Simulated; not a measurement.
## Run report: CuO2, single-point calculation (part 1 of 2)

System: CuO2 (Cmcm, 6 atoms in the cell).
Method: DFT PBEsol, scalar-relativistic, plane waves, PAW, spin-polarised.

The structure derives from a Materials Project entry. It belongs to a series of runs on one base structure; here: volume fm: 0.8 V/V0. Figures and captions count atoms from 1; the log counts them from 0 in places.

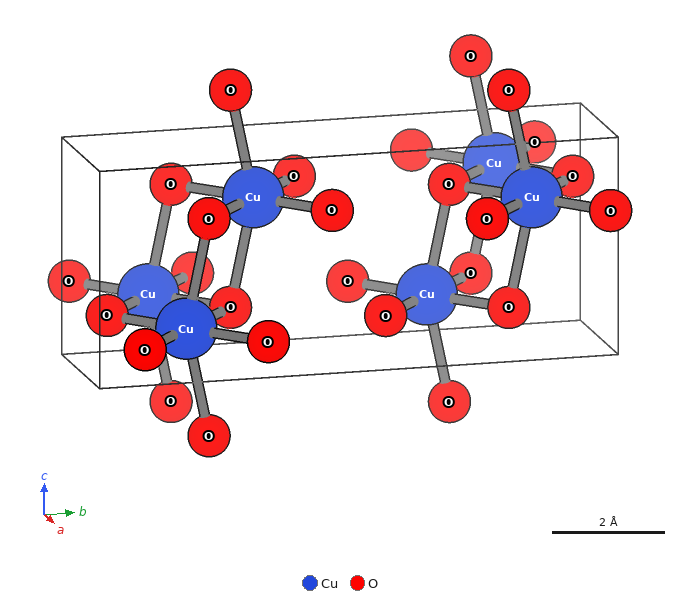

Figure 1. The structure (ball-and-stick view of the cell 2 times as large as that of the calculation, set on its symmetry axes, seen slightly off an axis; bonded neighbours outside the cell are drawn too). An atom can appear more than once, as a periodic image.

## Input
```yaml
crystal:
  lattice:
    - [1.311355602, -4.837229018, 0.0]
    - [1.311355602, 4.837229018, 0.0]
    - [0.0, 0.0, 4.0320776676]
  atoms:
    - { symbol: Cu, position: [0.832747, 0.167253, 0.25], spin: 1.0 }
    - { symbol: Cu, position: [0.167253, 0.832747, 0.75], spin: 1.0 }
    - { symbol: O, position: [0.448514, 0.551486, 0.25] }
    - { symbol: O, position: [0.551486, 0.448514, 0.75] }
    - { symbol: O, position: [0.21103, 0.78897, 0.25] }
    - { symbol: O, position: [0.78897, 0.21103, 0.75] }
basis:
  ecutwfc: 420
kpoints:
  mp_grid: { grid: [14, 14, 8] }
hamiltonian:
  xc: pbesol
scf:
  occupations: { method: gaussian, width: 0.1 }
  lower_state_search: "off"
output:
  forces: true
  stress: true
  eigenvalues: true
  populations: true
  write_density: true
  write_potential: true
  elf: true
  volumetric_format: npy
magnetization:
  spin_polarized: true
```

Launch command:
```bash
dft run input.yaml --threads 1 --pin off --max-ram 2560MiB --backend cpu --events-out ev --progress --plain --runs-dir out
```

## What the program printed
```
Engine: dft, x86_64-unknown-linux-gnu
Pseudopotentials: kind: paw
Pseudopotential: Cu, paw, valence charge 19, recommended cutoff 420 eV (normal), Cu.paw
Pseudopotential: O, paw, valence charge 6, recommended cutoff 420 eV (normal), O.paw
Functional definition: PBEsol
  exchange = pbesol_x
  correlation = pbesol_c
Crystal: 6 atoms, lattice volume = 51.154 Å³
Basis set: ecut = 420 eV, 993 PW (Γ), exchange–correlation on 72×72×54 points (8 copies of the dense FFT grid, shifted against one another)
Bands: 39, of which v1, the nominal top of the filled ones, is band 31 counted from 1 (30 counted from 0)
Symmetry: 8 space group operations
Space group: Cmcm (ITA 63), of the structure as read, at distance tolerance 3.7e-5 Å
Magnetic group: BNS 63.457 (UNI 555), of the structure as read, at distance tolerance 3.7e-5 Å
k-points: 285 of 1568
Non-local potential: Cu, projectors of the file, l = 0: 3, l = 1: 2, l = 2: 3, l = 3: 1
Non-local potential: O, projectors of the file, l = 0: 2, l = 1: 2, l = 2: 1
PAW form: soft (Blöchl's): semilocal exchange-correlation on the pseudo side does not see the compensation charge
PAW frozen core: Cu, regenerated for the run's functional, and the local potential with it (the file was generated under x = pbe(κ = 0.804, μ = 0.2195149727645171), c = pbe(β = 0.06672455060314922))
PAW frozen core: O, regenerated for the run's functional, and the local potential with it (the file was generated under x = pbe(κ = 0.804, μ = 0.2195149727645171), c = pbe(β = 0.06672455060314922))
PAW one-centre angular grid: Cu, 590 points (default); XC on 64 Gauss nodes
PAW one-centre angular grid: O, 110 points (default); XC on 64 Gauss nodes
Initial density: superposition of atomic densities (chi_scale 0.1, normalization cell, long waves kept (reshape's long-wave potential 0.18 eV rms))
Starting moments: Σ|m| = 2 μB on 2 of 6 sites
Initial wavefunctions: pseudopotential atomic-orbital guess
Functional: x = pbesol(κ = 0.804, μ = 0.12345679012345678), c = pbesol(β = 0.046)
SCF iter   1: F=—  HF=-15409.852243 eV  |F-HF|=—  |Δ(HF+E_count)|=         —  Δρ=1.04e-1 (↑1.04e-1 ↓8.54e-2)  dr2=7.88e0  dr2_m=2.71e0  M=0.451 μB ∫|m|=0.537 μB  β_m=0.30  ethr=3.10e-3  ⟨swp⟩=5.5  Hψ=81176  notcnv=0  defer=49
preconditioner: auto → Kerker (q_TF=auto, 2.817 Å⁻¹)  [metal: Δε(μ)=0.000 eV  Ē_g=15.063 eV  σ=0.100 eV  W_gap=0.00  n_scr=14 (ndim 8)  ℏωp=35.2 eV  f_vac=0.007  D(μ)=2.49/eV (n_scr^D=22)]
spin=Collinear: Kerker preconditioning applied to the charge; magnetization (m = ρ↑ − ρ↓) channel mixes plain (no charge-response kernel on spin).
SCF iter   2: F=—  HF=-15409.668335 eV  |F-HF|=—  |Δ(HF+E_count)|=   1.84e-1  Δρ=8.72e-2 (↑8.72e-2 ↓3.62e-2)  dr2=1.55e0  dr2_m=1.28e0  M=0.612 μB ∫|m|=0.654 μB  β_m=0.30  ethr=3.10e-3  ⟨swp⟩=2.0  Hψ=29979  notcnv=0  defer=1167
SCF iter   3: F=—  HF=-15409.856364 eV  |F-HF|=—  |Δ(HF+E_count)|=   1.88e-1  Δρ=5.04e-2 (↑5.04e-2 ↓3.90e-2)  dr2=5.48e-1  dr2_m=7.86e-1  M=0.543 μB ∫|m|=0.578 μB  β_m=0.30  ethr=2.50e-3  ⟨swp⟩=2.5  Hψ=29419  notcnv=0  defer=1167
SCF iter   4: F=—  HF=-15410.019026 eV  |F-HF|=—  |Δ(HF+E_count)|=   1.63e-1  Δρ=4.61e-2 (↑4.61e-2 ↓2.04e-2)  dr2=3.77e-1  dr2_m=4.36e-1  M=0.521 μB ∫|m|=0.549 μB  β_m=0.30  ethr=8.83e-4  ⟨swp⟩=2.1  Hψ=27919  notcnv=0  defer=1063
SCF iter   5: F=—  HF=-15409.996074 eV  |F-HF|=—  |Δ(HF+E_count)|=   2.30e-2  Δρ=2.48e-2 (↑2.48e-2 ↓2.31e-2)  dr2=2.98e-2  dr2_m=2.56e-1  M=0.485 μB ∫|m|=0.509 μB  β_m=0.30  ethr=6.08e-4  ⟨swp⟩=2.6  Hψ=38202  notcnv=0  defer=995
SCF iter   6: F=—  HF=-15410.024110 eV  |F-HF|=—  |Δ(HF+E_count)|=   2.80e-2  Δρ=2.54e-2 (↑1.41e-2 ↓2.54e-2)  dr2=5.03e-2  dr2_m=1.78e-1  M=0.426 μB ∫|m|=0.449 μB  β_m=0.30  ethr=4.81e-5  ⟨swp⟩=2.0  Hψ=35689  notcnv=0  defer=995
SCF iter   7: F=—  HF=-15410.044431 eV  |F-HF|=—  |Δ(HF+E_count)|=   2.03e-2  Δρ=2.09e-2 (↑1.06e-2 ↓2.09e-2)  dr2=6.62e-2  dr2_m=1.11e-1  M=0.393 μB ∫|m|=0.413 μB  β_m=0.30  ethr=4.81e-5  ⟨swp⟩=2.7  Hψ=35587  notcnv=0  defer=976
Mixer restart at iter 7: flushing history
spin-set hold released at iteration 7 (site moments contracting): the magnetisation degrees of freedom join the quasi-Newton model from the next iteration; the mixer history was flushed
SCF iter   8: F=—  HF=-15410.048012 eV  |F-HF|=—  |Δ(HF+E_count)|=   3.58e-3  Δρ=1.30e-2 (↑1.18e-2 ↓1.30e-2)  dr2=7.22e-3  dr2_m=7.02e-2  M=0.366 μB ∫|m|=0.385 μB  β_m=0.62  ethr=4.81e-5  ⟨swp⟩=1.9  Hψ=26547  notcnv=0  defer=976
SCF iter   9: F=—  HF=-15410.073851 eV  |F-HF|=—  |Δ(HF+E_count)|=   2.58e-2  Δρ=1.71e-2 (↑7.57e-3 ↓1.71e-2)  dr2=2.72e-1  dr2_m=2.05e-2  M=0.306 μB ∫|m|=0.320 μB  β_m=0.40  ethr=1.16e-5  ⟨swp⟩=2.0  Hψ=42802  notcnv=0  defer=972  recentre
SCF iter  10: F=—  HF=-15410.054805 eV  |F-HF|=—  |Δ(HF+E_count)|=   1.90e-2  Δρ=6.57e-3 (↑6.57e-3 ↓4.32e-3)  dr2=2.55e-3  dr2_m=1.35e-2  M=0.283 μB ∫|m|=0.297 μB  β_m=0.71  ethr=1.16e-5  ⟨swp⟩=2.0  Hψ=43904  notcnv=0  defer=971
SCF iter  11: F=—  HF=-15410.058134 eV  |F-HF|=—  |Δ(HF+E_count)|=   3.33e-3  Δρ=2.38e-3 (↑2.38e-3 ↓1.70e-3)  dr2=5.27e-3  dr2_m=6.51e-4  M=0.210 μB ∫|m|=0.221 μB  β_m=0.65  ethr=4.11e-6  ⟨swp⟩=2.0  Hψ=42222  notcnv=0  defer=968
SCF iter  12: F=—  HF=-15410.057555 eV  |F-HF|=—  |Δ(HF+E_count)|=   5.79e-4  Δρ=7.95e-4 (↑7.95e-4 ↓7.31e-4)  dr2=3.52e-4  dr2_m=1.72e-4  M=0.180 μB ∫|m|=0.189 μB  β_m=0.77  ethr=4.11e-6  ⟨swp⟩=2.1  Hψ=33282  notcnv=0  defer=968
SCF iter  13: F=—  HF=-15410.057655 eV  |F-HF|=—  |Δ(HF+E_count)|=   9.97e-5  Δρ=5.48e-4 (↑5.05e-4 ↓5.48e-4)  dr2=2.39e-4  dr2_m=5.00e-5  M=0.164 μB ∫|m|=0.172 μB  β_m=0.89  ethr=5.68e-7  ⟨swp⟩=2.1  Hψ=31939  notcnv=0  defer=968
SCF iter  14: F=—  HF=-15410.057716 eV  |F-HF|=—  |Δ(HF+E_count)|=   6.13e-5  Δρ=4.28e-4 (↑3.40e-4 ↓4.28e-4)  dr2=1.69e-4  dr2_m=2.34e-5  M=0.156 μB ∫|m|=0.163 μB  β_m=0.86  ethr=3.86e-7  ⟨swp⟩=1.1  Hψ=21354  notcnv=0  defer=968
SCF iter  15: F=—  HF=-15410.057711 eV  |F-HF|=—  |Δ(HF+E_count)|=   4.63e-6  Δρ=1.38e-4 (↑1.38e-4 ↓1.01e-4)  dr2=8.55e-7  dr2_m=6.58e-6  M=0.145 μB ∫|m|=0.152 μB  β_m=0.93  ethr=2.73e-7  ⟨swp⟩=2.4  Hψ=31822  notcnv=0  defer=968
SCF iter  16: F=—  HF=-15410.057719 eV  |F-HF|=—  |Δ(HF+E_count)|=   7.46e-6  Δρ=1.18e-4 (↑1.13e-4 ↓1.18e-4)  dr2=1.79e-7  dr2_m=6.22e-6  M=0.140 μB ∫|m|=0.147 μB  β_m=0.97  ethr=1.38e-9  ⟨swp⟩=2.5  Hψ=37195  notcnv=0  defer=968
SCF iter  17: F=—  HF=-15410.057728 eV  |F-HF|=—  |Δ(HF+E_count)|=   9.47e-6  Δρ=1.21e-4 (↑1.21e-4 ↓1.02e-4)  dr2=2.05e-7  dr2_m=5.79e-6  M=0.134 μB ∫|m|=0.140 μB  β_m=0.10  ethr=1.61e-10  ⟨swp⟩=14.7  Hψ=175139  notcnv=0
SCF iter  18: F=—  HF=-15410.057736 eV  |F-HF|=—  |Δ(HF+E_count)|=   7.53e-6  Δρ=1.10e-4 (↑1.10e-4 ↓1.02e-4)  dr2=2.82e-8  dr2_m=5.27e-6  M=0.129 μB ∫|m|=0.135 μB  β_m=0.16  ethr=1.61e-10  ⟨swp⟩=7.0  Hψ=157406  notcnv=0
SCF iter  19: F=—  HF=-15410.057753 eV  |F-HF|=—  |Δ(HF+E_count)|=   1.75e-5  Δρ=1.00e-4 (↑1.00e-4 ↓9.45e-5)  dr2=3.28e-8  dr2_m=4.44e-6  M=0.116 μB ∫|m|=0.122 μB  β_m=0.38  ethr=4.54e-11  ⟨swp⟩=11.4  Hψ=189729  notcnv=0
SCF iter  20: F=—  HF=-15410.057808 eV  |F-HF|=—  |Δ(HF+E_count)|=   5.44e-5  Δρ=6.09e-5 (↑5.49e-5 ↓6.09e-5)  dr2=9.50e-8  dr2_m=1.54e-6  M=0.065 μB ∫|m|=0.068 μB  β_m=0.81  ethr=4.54e-11  ⟨swp⟩=13.3  Hψ=209802  notcnv=0
SCF iter  21: F=—  HF=-15410.057833 eV  |F-HF|=—  |Δ(HF+E_count)|=   2.52e-5  Δρ=3.60e-5 (↑3.60e-5 ↓2.29e-5)  dr2=5.76e-7  dr2_m=4.50e-8  M=-0.009 μB ∫|m|=0.009 μB  β_m=0.90  ethr=4.54e-11  ⟨swp⟩=13.6  Hψ=212720  notcnv=0
SCF iter  22: F=—  HF=-15410.057833 eV  |F-HF|=—  |Δ(HF+E_count)|=   3.47e-7  Δρ=2.10e-5 (↑1.66e-5 ↓2.10e-5)  dr2=7.77e-7  dr2_m=7.38e-9  M=-0.002 μB ∫|m|=0.003 μB  β_m=0.84  ethr=4.54e-11  ⟨swp⟩=3.5  Hψ=53910  notcnv=0
SCF iter  23: F=—  HF=-15410.057833 eV  |F-HF|=—  |Δ(HF+E_count)|=   4.25e-9  Δρ=1.24e-5 (↑1.24e-5 ↓1.01e-5)  dr2=1.59e-7  dr2_m=9.63e-10  M=-0.001 μB ∫|m|=0.001 μB  β_m=0.72  ethr=4.54e-11  ⟨swp⟩=3.0  Hψ=47012  notcnv=0
iter 24 did not close the SCF: its close was put off for a magnetic moment that had not settled (scf_convergence_deferred on its scf_iter line)
SCF iter  24: F=-15410.057833 eV  HF=-15410.057833 eV  |F-HF|=2.55e-8  |Δ(HF+E_count)|=   1.98e-8  Δρ=3.73e-6 (↑2.54e-6 ↓3.73e-6)  dr2=3.64e-8  dr2_m=4.16e-10  M=-0.000 μB ∫|m|=0.000 μB  β_m=0.81  ethr=4.54e-11  ⟨swp⟩=8.4  Hψ=129004  notcnv=0
iter 25 did not close the SCF: its close was put off for a magnetic moment that had not settled (scf_convergence_deferred on its scf_iter line)
SCF iter  25: F=-15410.057833 eV  HF=-15410.057833 eV  |F-HF|=9.23e-9  |Δ(HF+E_count)|=   1.33e-9  Δρ=2.63e-6 (↑2.63e-6 ↓2.61e-6)  dr2=1.32e-8  dr2_m=2.00e-10  M=-0.000 μB ∫|m|=0.000 μB  β_m=0.68  ethr=4.54e-11  ⟨swp⟩=5.4  Hψ=118698  notcnv=0
SCF iter  26: F=-15410.057833 eV  HF=-15410.057833 eV  |F-HF|=2.44e-9  |Δ(HF+E_count)|=  4.91e-10  Δρ=1.21e-6 (↑1.21e-6 ↓1.02e-6)  dr2=2.92e-9  dr2_m=1.19e-11  M=-0.000 μB ∫|m|=0.000 μB  ethr=2.13e-11  ⟨swp⟩=5.1  Hψ=122338  notcnv=0
WARN: the starting moments were not kept: the SCF closed with an absolute magnetisation of 5.8e-6 μB, where they sum to 2 μB in size (2 sites). That is at most 0.1 of that sum. Measured as dr2_m measures the in/out step, that magnetisation stands 1.4e-11 eV from none, at or under the dr2_threshold of 1.0e-7 eV: it is no larger than a step whose dr2_m would equal this threshold. The system may hold no moment; this SCF shows only that its start led to no more than that. To try another start: raise the starting moments (crystal.atoms[].spin, magnetization.per_species, magnetization.initial_magnetization, or on a non-collinear deck that types none of these the spinor_matrix: blocks that start its atoms; where the total moment is fixed, keep their sum and leave initial_magnetization as it is; typed ones take the place of any that the run laid by itself, positive ones on a crystal's lanthanoids without a Hubbard term where scf.initial_density.shell_occupations: [] is typed) or, if the notice of its spin-set hold's release reads "site moments contracting" or "site moments show no strong build", lengthen the hold (scf.mixing.spin_hold: { on: { confirm: 4 } }). Each may lead to a state that holds a moment. A second SCF, from the converged charge density, with the starting moments and any scf.initial_density.shell_occupations laid on it anew, would have followed, and was not run: the deck does not ask for one (magnetization.retry_lost_moments is false, the default). To let it run, set magnetization.retry_lost_moments: true and run the deck again, where that key's refused combinations let it; where memory then withholds it, that run's warning says so.
SCF 1 converged in 26 iterations: F = -15410.057833 eV  dr2 = 2.92e-9
  greatest PAW one-centre occupation: 1.000 electrons in one spin orbital (limit 2), on the Cu atom at site 1 (counted from 0), in its partial waves of l = 0
```

Cost: the PBEsol single point behind this (6 atoms in its input) took 3.4 min of wall time on one thread of Intel Xeon at 2.7 GHz, with a peak memory of 0.94 GiB. The host was shared, so the time is rough. The program was a development build.
